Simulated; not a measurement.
# SiAs+ (triplet): one geometry, many settings

What do other methods and options give for SiAs+ (triplet) at this geometry, and how long do they take?

The runs use an electronic-structure code, Gaussian basis; the settings change from run to run.

13 further runs of the same task are left out: 6 that didn't finish, 7 set aside as unsound or not needed.

### 1 The geometry

The geometry is a PBE0/def2-TZVP stationary point (not a proven minimum) of the parent state, kept for this charge and spin. No spin-orbit coupling is included. The filled d shell of As may be among the frozen orbitals whatever the setting's name suggests; the logs give the count.

2 atoms, charge 1, spin multiplicity 3.

Atoms are counted from 1 here; the program's logs count them from 0.

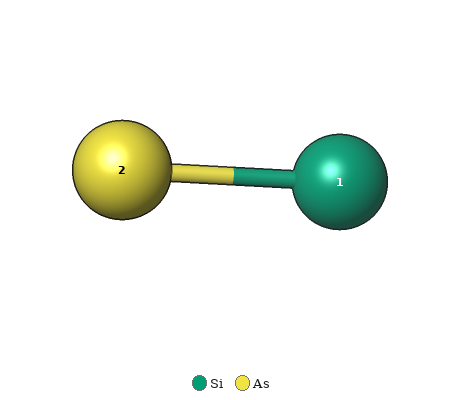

The structure; silicon teal, arsenic yellow; atoms are numbered from 1 in the order of the file.

Geometry (Å):

```xyz
2
AsSi
Si    0.0000    0.0000    0.0000
As    0.0000    0.0000    2.3396
```

### 2 NEVPT4(SD)(6,4)/cc-pVDZ

in.yaml reads:

```yaml
crystal:
  periodic: [false, false, false]
  atoms:
    - {symbol: Si, position_ang: [0.000000, 0.000000, 0.000000]}
    - {symbol: As, position_ang: [0.000000, 0.000000, 2.339600]}
basis:
  gaussian: {orbitals: cc-pVDZ}
total_charge: 1
magnetization: {spin_polarized: false, initial_magnetization: 2}
correlation: {method: fic_nevpt4_sd, electrons: outside_noble_gas, active_space: {window: {electrons: 6, orbitals: 4}, states: [{multiplicity: 3, weights: [0.5, 0.5, 0.5, 1]}], root: 0}}
```

Launch:

```console
> dft run in.yaml --threads 1 --pin off --events-out ev --progress --plain --max-ram 2393MiB
```

Standard output, shortened:

```text
Functional definition: HF
  name "HF"
  cite "Fock, Z. Phys. 61, 126 (1930) doi:10.1007/BF01340294"
  parent pbe
[...]
852 factors; integrals over basis functions are off by at most 1.2e-7 eV
[...]
mean field -68648.30937261 eV, -2522.7788379482 hartree, gradient 7.2e-7 eV, S^2 2.000000; 13 other end points of the search recorded, 0 dependent functions left out
reference -68648.30937261 eV, -2522.7788379482 hartree; 24, 22 occupied and 21, 23 virtual orbitals, 852 factors
state -68648.00239554 eV, -2522.7675567487 hartree
state -68647.10242745 eV, -2522.7344835315 hartree
state -68647.03419363 eV, -2522.7319759848 hartree
state -68641.45708594 eV, -2522.5270210576 hartree
state -68648.00239554 eV, -2522.7675567487 hartree; corrected -68652.56095537 eV, -2522.9350807327 hartree
state -68647.10242745 eV, -2522.7344835315 hartree; corrected -68652.04081749 eV, -2522.9159660183 hartree
state -68647.03419363 eV, -2522.7319759848 hartree; corrected -68651.99871099 eV, -2522.9144186330 hartree
state -68641.45708594 eV, -2522.5270210576 hartree; corrected -68649.97116347 eV, -2522.8399076360 hartree
WARN: the results are in doubt because the series of the state at -68641.45708594 eV, -2522.5270210576 hartree diverges, with the sixth order 1.45 times the fourth; more orbitals belong in the active space
Total energy: -68652.56095537 eV, -2522.9350807327 hartree
In doubt: the series of the state at -68641.45708594 eV, -2522.5270210576 hartree diverges, with the sixth order 1.45 times the fourth; more orbitals belong in the active space
```

It took 6 s on 1 thread of Arm Neoverse V1, shared host.

From the report: 2 determinants; active occupations (of the averaged states) 1.61, 1.60, 1.59, 1.20. Mind the lines of doubt at the end of the log.

### 3 BCCD on UHF/cc-pVDZ

in.yaml reads:

```yaml
crystal:
  periodic: [false, false, false]
  atoms:
    - {symbol: Si, position_ang: [0.000000, 0.000000, 0.000000]}
    - {symbol: As, position_ang: [0.000000, 0.000000, 2.339600]}
basis:
  gaussian: {orbitals: cc-pVDZ, point_charges: [{charge: -1.00, position_ang: [4.168, -0.554, -0.078]}]}
total_charge: 1
magnetization: {spin_polarized: true, initial_magnetization: 2}
correlation: {method: bccd, electrons: outside_noble_gas}
output: {forces: true}
```

Launched as before.

Standard output, shortened:

```text
Functional definition: HF
  name "HF"
  cite "Fock, Z. Phys. 61, 126 (1930) doi:10.1007/BF01340294"
  parent pbe
[...]
514 factors; integrals over basis functions are off by at most 1.1e-3 eV
[...]
mean field -68651.86194118 eV, -2522.9093924349 hartree, gradient 2.0e-6 eV, S^2 2.064864; 23 other end points of the search recorded, 0 dependent functions left out
determinant -68651.86194118 eV, -2522.9093924349 hartree, with singles and doubles -68655.98358932 eV, -2523.0608602103 hartree
determinant -68651.29006748 eV, -2522.8883764641 hartree, with singles and doubles -68655.36713773 eV, -2523.0382060324 hartree
determinant -68651.05440926 eV, -2522.8797161843 hartree, with singles and doubles -68655.17682021 eV, -2523.0312119926 hartree
determinant -68650.92490547 eV, -2522.8749570077 hartree, with singles and doubles -68655.25922693 eV, -2523.0342403836 hartree
[...]
determinant -68648.82370172 eV, -2522.7977391944 hartree, with singles and doubles -68652.71460584 eV, -2522.9407272831 hartree
determinant -68648.61404701 eV, -2522.7900345259 hartree, with singles and doubles -68652.59635030 eV, -2522.9363814723 hartree
19 core orbitals not correlated: weight in the atoms' cores, before any rotation towards them, 1.000 or more for the frozen orbitals, at most 0.000 for the correlated occupied ones
reference -68651.86194118 eV, -2522.9093924349 hartree; 5, 3 occupied and 21, 23 virtual orbitals, 514 factors
second order -3.18569446 eV of doubles, -0.00000000 eV of singles
cycle   1  -4.12052993 eV  change    1.1e-3 eV  update   1.7e-2
[...]
cycle   5  -4.11384089 eV  change   -3.2e-9 eV  update   4.7e-8
[...]
Total energy: -68655.97578207 eV, -2523.0605732992 hartree
Atom 0 at     0.000000     0.000000     0.000000 Å, force     0.624722    -0.083036    -0.262677 eV/Å
Atom 1 at     0.000000     0.000000     2.339600 Å, force     0.195280    -0.025956     0.137716 eV/Å
Dipole moment:     0.205280    -0.027510    -0.873385 e Å
```

It took 19 s on 1 thread of Arm Neoverse V1, shared host.

From the report: ⟨S²⟩ of the determinant 2.065 (pure triplet: 2.00); correlation -4.1138 eV; largest double amplitude 0.07.

### 4 BCCD/6-31G

in.yaml reads:

```yaml
crystal:
  periodic: [false, false, false]
  atoms:
    - {symbol: Si, position_ang: [0.000000, 0.000000, 0.000000]}
    - {symbol: As, position_ang: [0.000000, 0.000000, 2.339600]}
basis:
  gaussian: {orbitals: 6-31G}
total_charge: 1
magnetization: {spin_polarized: true, initial_magnetization: 2}
hamiltonian: {xc: {name: PBE0}}
correlation: {method: bccd, electrons: all}
scf: {lower_state_search: off}
output: {forces: true}
```

Same command.

Standard output, shortened:

```text
Functional definition: PBE0
  name "PBE0"
  cite "Adamo & Barone, J. Chem. Phys. 110, 6158 (1999) doi:10.1063/1.478522"
  cite "Perdew, Burke & Ernzerhof, Phys. Rev. Lett. 77, 3865 (1996) doi:10.1103/PhysRevLett.77.3865"
  parent pbe
[...]
390 factors; integrals over basis functions are off by at most 4.1e-4 eV
[...]
mean field -68686.96081549 eV, -2524.1992522751 hartree, gradient 2.2e-6 eV, S^2 2.002886; 0 other end points of the search recorded, 0 dependent functions left out
reference -68638.09739915 eV, -2522.4035548452 hartree; 24, 22 occupied and 18, 20 virtual orbitals, 390 factors
second order -7.67552803 eV of doubles, -0.25979870 eV of singles
cycle   1  -7.38802990 eV  change    5.4e-1 eV  update   9.1e-2
[...]
cycle  15  -7.71126243 eV  change    2.7e-7 eV  update   7.7e-8
[...]
Total energy: -68645.80866158 eV, -2522.6869385128 hartree
Atom 0 at     0.000000     0.000000     0.000000 Å, force    -0.000000     0.000000    -1.521858 eV/Å
Atom 1 at     0.000000     0.000000     2.339600 Å, force     0.000000    -0.000000     1.521858 eV/Å
Dipole moment:     0.000000     0.000000    -0.767431 e Å
Checks for a lower state left out: starts, cluster_reference, orbital_swaps, neighbouring_geometries, increment
```

Wall time 20 s (1 thread of Arm Neoverse V1, shared host); peak memory 0.34 GiB.

From the report: ⟨S²⟩ of the determinant 2.003 (pure triplet: 2.00); correlation -7.7113 eV; largest double amplitude 0.08.

### 5 CCSDT on ROHF/6-31G

in.yaml reads:

```yaml
crystal:
  periodic: [false, false, false]
  atoms:
    - {symbol: Si, position_ang: [0.000000, 0.000000, 0.000000]}
    - {symbol: As, position_ang: [0.000000, 0.000000, 2.339600]}
basis:
  gaussian: {orbitals: 6-31G}
total_charge: 1
magnetization: {spin_polarized: false, initial_magnetization: 2}
correlation: {method: ccsdt, electrons: outside_noble_gas}
```

Launched as before.

Standard output, shortened:

```text
Functional definition: HF
  name "HF"
  cite "Fock, Z. Phys. 61, 126 (1930) doi:10.1007/BF01340294"
  parent pbe
[...]
672 factors; integrals over basis functions are off by at most 7.6e-8 eV
[...]
mean field -68638.40352135 eV, -2522.4148046286 hartree, gradient 3.7e-6 eV, S^2 2.000000; 14 other end points of the search recorded, 0 dependent functions left out
[...]
determinant -68638.40352135 eV, -2522.4148046286 hartree, with singles and doubles -68640.75732000 eV, -2522.5013051338 hartree
determinant -68637.48765004 eV, -2522.3811469789 hartree, with singles and doubles -68640.61221917 eV, -2522.4959727765 hartree
determinant -68635.93252943 eV, -2522.3239973504 hartree, with singles and doubles -68637.84850251 eV, -2522.3944080624 hartree
determinant -68635.45261839 eV, -2522.3063609453 hartree, with singles and doubles -68637.51023444 eV, -2522.3819769402 hartree
determinant -68631.96420324 eV, -2522.1781640528 hartree, with singles and doubles -68636.20673214 eV, -2522.3340741144 hartree
determinant -68638.40352135 eV, -2522.4148046286 hartree, with singles and doubles -68640.77129273 eV, -2522.5018186220 hartree
determinant -68637.48765004 eV, -2522.3811469789 hartree, with singles and doubles -68640.62667760 eV, -2522.4965041139 hartree
19 core orbitals not correlated: weight in the atoms' cores, before any rotation towards them, 0.999 or more for the frozen orbitals, at most 0.000 for the correlated occupied ones
reference -68638.40352135 eV, -2522.4148046286 hartree; 5, 3 occupied and 18, 20 virtual orbitals, 672 factors
second order -1.73100707 eV of doubles, -0.02906065 eV of singles
cycle   1  -2.11102931 eV  change   -3.5e-1 eV  update   9.2e-2
[...]
cycle  16  -2.46728466 eV  change    3.0e-7 eV  update   7.6e-7
Total energy: -68640.87080600 eV, -2522.5054756673 hartree
```

Run time: 9.5 s. Hardware: 1 thread of Arm Neoverse V1, shared host.

From the report: correlation -2.4673 eV; T1 0.040; largest double amplitude 0.09.

### 6 CCSDT on ROHF/6-31G

in.yaml: that of step 5 with these lines changed.

```diff
@@ -9,2 +9,2 @@
 magnetization: {spin_polarized: false, initial_magnetization: 2}
-correlation: {method: ccsdt, electrons: outside_noble_gas}
+correlation: {method: ccsdt, electrons: valence}
```

Same command.

Standard output, shortened:

```text
Functional definition: HF
  name "HF"
  cite "Fock, Z. Phys. 61, 126 (1930) doi:10.1007/BF01340294"
  parent pbe
[...]
672 factors; integrals over basis functions are off by at most 7.6e-8 eV
[...]
mean field -68638.40352135 eV, -2522.4148046286 hartree, gradient 3.7e-6 eV, S^2 2.000000; 14 other end points of the search recorded, 0 dependent functions left out
[...]
determinant -68638.40352135 eV, -2522.4148046286 hartree, with singles and doubles -68644.47706753 eV, -2522.6380033340 hartree
determinant -68637.48765004 eV, -2522.3811469789 hartree, with singles and doubles -68644.32188090 eV, -2522.6323003305 hartree
determinant -68635.93252943 eV, -2522.3239973504 hartree, with singles and doubles -68641.56628875 eV, -2522.5310341867 hartree
determinant -68635.45261839 eV, -2522.3063609453 hartree, with singles and doubles -68641.22005378 eV, -2522.5183102864 hartree
determinant -68631.96420324 eV, -2522.1781640528 hartree, with singles and doubles -68639.90058445 eV, -2522.4698206829 hartree
determinant -68638.40352135 eV, -2522.4148046286 hartree, with singles and doubles -68644.47434210 eV, -2522.6379031764 hartree
determinant -68637.48765004 eV, -2522.3811469789 hartree, with singles and doubles -68644.32262616 eV, -2522.6323277184 hartree
14 core orbitals not correlated: weight in the atoms' cores, before any rotation towards them, 1.000 or more for the frozen orbitals, at most 0.000 for the correlated occupied ones
reference -68638.40352135 eV, -2522.4148046286 hartree; 10, 8 occupied and 18, 20 virtual orbitals, 672 factors
second order -5.74395614 eV of doubles, -0.02978810 eV of singles
cycle   1  -5.75933868 eV  change    1.5e-2 eV  update   9.5e-2
[...]
cycle  15  -6.19864598 eV  change   -3.3e-7 eV  update   1.8e-6
Total energy: -68644.60216732 eV, -2522.6426006667 hartree
```

Wall time 15 s (1 thread of Arm Neoverse V1, shared host).

From the report: correlation -6.1986 eV; T1 0.027; largest double amplitude 0.09.

### 7 MP2 on ROHF/aug-cc-pVDZ

in.yaml: that of step 6 with these lines changed.

```diff
@@ -6,5 +6,6 @@
 basis:
-  gaussian: {orbitals: 6-31G}
+  gaussian: {orbitals: aug-cc-pVDZ}
 total_charge: 1
 magnetization: {spin_polarized: false, initial_magnetization: 2}
-correlation: {method: ccsdt, electrons: valence}
+correlation: {method: mp2, electrons: valence}
+output: {forces: true}
```

The command is unchanged.

Standard output, shortened:

```text
Functional definition: HF
  name "HF"
  cite "Fock, Z. Phys. 61, 126 (1930) doi:10.1007/BF01340294"
  parent pbe
[...]
709 factors; integrals over basis functions are off by at most 6.7e-4 eV
[...]
mean field -68648.43440307 eV, -2522.7834327327 hartree, gradient 1.2e-6 eV, S^2 2.000000; 7 other end points of the search recorded, 0 dependent functions left out
[...]
14 core orbitals not correlated: weight in the atoms' cores, before any rotation towards them, 1.000 or more for the frozen orbitals, at most 0.000 for the correlated occupied ones
reference -68648.43440307 eV, -2522.7834327327 hartree; 10, 8 occupied and 39, 41 virtual orbitals, 709 factors
second order -3.93829173 eV of doubles, -0.06899703 eV of singles
[...]
Total energy: -68652.44169183 eV, -2522.9306978785 hartree
Atom 0 at     0.000000     0.000000     0.000000 Å, force    -0.000000     0.000000    -0.019770 eV/Å
Atom 1 at     0.000000     0.000000     2.339600 Å, force     0.000000    -0.000000     0.019770 eV/Å
Dipole moment:    -0.000000     0.000000    -0.699995 e Å
```

It took 12 s on 1 thread of Arm Neoverse V1, shared host.

### 8 BCCD on UHF/6-31G

in.yaml reads:

```yaml
crystal:
  periodic: [false, false, false]
  atoms:
    - {symbol: Si, position_ang: [0.000000, 0.000000, 0.000000]}
    - {symbol: As, position_ang: [0.000000, 0.000000, 2.339600]}
basis:
  gaussian: {orbitals: 6-31G}
total_charge: 1
magnetization: {spin_polarized: true, initial_magnetization: 2}
correlation: {method: bccd, electrons: all, diis_vectors: 1}
scf: {lower_state_search: off}
```

Launched as before.

Standard output, shortened:

```text
Functional definition: HF
  name "HF"
  cite "Fock, Z. Phys. 61, 126 (1930) doi:10.1007/BF01340294"
  parent pbe
[...]
390 factors; integrals over basis functions are off by at most 4.1e-4 eV
[...]
mean field -68638.34867084 eV, -2522.4127889095 hartree, gradient 1.5e-6 eV, S^2 2.755310; 0 other end points of the search recorded, 0 dependent functions left out
reference -68638.34867084 eV, -2522.4127889095 hartree; 24, 22 occupied and 18, 20 virtual orbitals, 390 factors
second order -6.89047898 eV of doubles, -0.00000000 eV of singles
cycle   1  -6.61838985 eV  change    2.7e-1 eV  update   9.2e-2
[...]
cycle  50  -7.30260924 eV  change   -5.9e-6 eV  update   9.9e-6
Total energy: -68645.65128008 eV, -2522.6811548493 hartree
Checks for a lower state left out: stability, starts, cluster_reference, orbital_swaps, neighbouring_geometries, increment
```

Run time: 8.5 s. Hardware: 1 thread of Arm Neoverse V1, shared host.

From the report: ⟨S²⟩ of the determinant 2.755 (pure triplet: 2.00); correlation -7.3026 eV; largest double amplitude 0.21. The determinant is far from a pure spin state, so its energy mixes those of several spin states (harmless only where they are near-degenerate, as at dissociation).

### 9 BCCD on ROHF/6-31G

in.yaml reads:

```yaml
crystal:
  periodic: [false, false, false]
  atoms:
    - {symbol: Si, position_ang: [0.000000, 0.000000, 0.000000]}
    - {symbol: As, position_ang: [0.000000, 0.000000, 2.339600]}
basis:
  gaussian: {orbitals: 6-31G}
total_charge: 1
magnetization: {spin_polarized: false, initial_magnetization: 2}
hamiltonian: {pseudopotentials: {relativity: none}}
correlation: {method: bccd, electrons: all, diis_vectors: 4}
scf: {lower_state_search: off}
output: {forces: true}
```

Launched as before.

Standard output, shortened:

```text
Functional definition: HF
  name "HF"
  cite "Fock, Z. Phys. 61, 126 (1930) doi:10.1007/BF01340294"
  parent pbe
[...]
390 factors; integrals over basis functions are off by at most 4.1e-4 eV
[...]
mean field -68638.40323413 eV, -2522.4147940736 hartree, gradient 1.1e-6 eV, S^2 2.000000; 0 other end points of the search recorded, 0 dependent functions left out
reference -68638.40323413 eV, -2522.4147940736 hartree; 24, 22 occupied and 18, 20 virtual orbitals, 390 factors
second order -7.32551984 eV of doubles, -0.02988477 eV of singles
cycle   1  -7.07044297 eV  change    2.9e-1 eV  update   9.2e-2
[...]
cycle  15  -7.40542757 eV  change   -1.5e-6 eV  update   4.8e-7
[...]
Total energy: -68645.80866170 eV, -2522.6869385173 hartree
Atom 0 at     0.000000     0.000000     0.000000 Å, force     0.000000     0.000000    -1.521858 eV/Å
Atom 1 at     0.000000     0.000000     2.339600 Å, force     0.000000    -0.000000     1.521858 eV/Å
Dipole moment:     0.000000    -0.000000    -0.767430 e Å
Checks for a lower state left out: starts, cluster_reference, orbital_swaps, neighbouring_geometries, increment
```

It took 18 s on 1 thread of Arm Neoverse V1, shared host; peak memory 0.34 GiB.

From the report: correlation -7.4054 eV; largest double amplitude 0.08.

### 10 CISDT/6-31G

in.yaml reads:

```yaml
crystal:
  periodic: [false, false, false]
  atoms:
    - {symbol: Si, position_ang: [0.000000, 0.000000, 0.000000]}
    - {symbol: As, position_ang: [0.000000, 0.000000, 2.339600]}
basis:
  gaussian: {orbitals: 6-31G}
total_charge: 1
magnetization: {spin_polarized: false, initial_magnetization: 2}
correlation: {active_space: {ras: {orbitals: [3, 2, 18], electrons: 8, max_holes: 3, max_particles: 3}, fixed_orbitals: true}}
scf: {lower_state_search: full}
output: {forces: true}
```

The command is unchanged.

Standard output, shortened:

```text
Functional definition: HF
  name "HF"
  cite "Fock, Z. Phys. 61, 126 (1930) doi:10.1007/BF01340294"
  parent pbe
[...]
390 factors; integrals over basis functions are off by at most 4.1e-4 eV
[...]
mean field -68638.40323413 eV, -2522.4147940736 hartree, gradient 1.1e-6 eV, S^2 2.000000; 16 other end points of the search recorded, 0 dependent functions left out
reference -68638.40323413 eV, -2522.4147940736 hartree; 24, 22 occupied and 18, 20 virtual orbitals, 390 factors
state -68640.76906538 eV, -2522.5017367683 hartree
[...]
Total energy: -68640.76906538 eV, -2522.5017367683 hartree
Atom 0 at     0.000000     0.000000     0.000000 Å, force    -0.000000     0.000000    -1.603018 eV/Å
Atom 1 at     0.000000     0.000000     2.339600 Å, force     0.000000    -0.000000     1.603018 eV/Å
Dipole moment:     0.000000    -0.000000    -0.762389 e Å
```

Run time: 6 s. Hardware: 1 thread of Arm Neoverse V1, shared host.

From the report: 121,222 determinants.

### 11 The runs in one table

Where basis and cores are those of an earlier UCCSDT(Q)/6-31G run (-68640.8778 eV), and the state is the same kind, the miss against it is given. † marks a result that the program doubts.

```
                                                level         correlated  functions  energy (eV)  from UCCSDT(Q) (meV)   time
NEVPT4(SD)(6,4)/cc-pVDZ (lowest root of an average) †  outside noble gas         45  -68652.5610                          6 s
          BCCD on UHF/cc-pVDZ (beside a point charge)  outside noble gas         45  -68655.9758                         19 s
                        BCCD/6-31G (on PBE0 orbitals)                all         42  -68645.8087                         20 s
                                  CCSDT on ROHF/6-31G  outside noble gas         42  -68640.8708                   7.0  9.5 s
                                  CCSDT on ROHF/6-31G            valence         42  -68644.6022                         15 s
                              MP2 on ROHF/aug-cc-pVDZ            valence         63  -68652.4417                         12 s
                                    BCCD on UHF/6-31G                all         42  -68645.6513                        8.5 s
                                   BCCD on ROHF/6-31G                all         42  -68645.8087                         18 s
                                          CISDT/6-31G  outside noble gas         42  -68640.7691                 108.7    6 s
```

### 12 Outcome

| quantity | value |
| --- | --- |
| runs | 9 |
| quickest | NEVPT4(SD)(6,4)/cc-pVDZ (lowest root of an average) †, 6 s |
| slowest | BCCD/6-31G (on PBE0 orbitals), 20 s |

In words: Total energies in different bases, with other cores or another treatment of relativity can't be set against each other. BCCD/6-31G (on PBE0 orbitals) took 3 times as long as NEVPT4(SD)(6,4)/cc-pVDZ (lowest root of an average) †; the jobs differ in more than the method. Among the correlated runs with a miss given, it spans +7 to +109 meV.
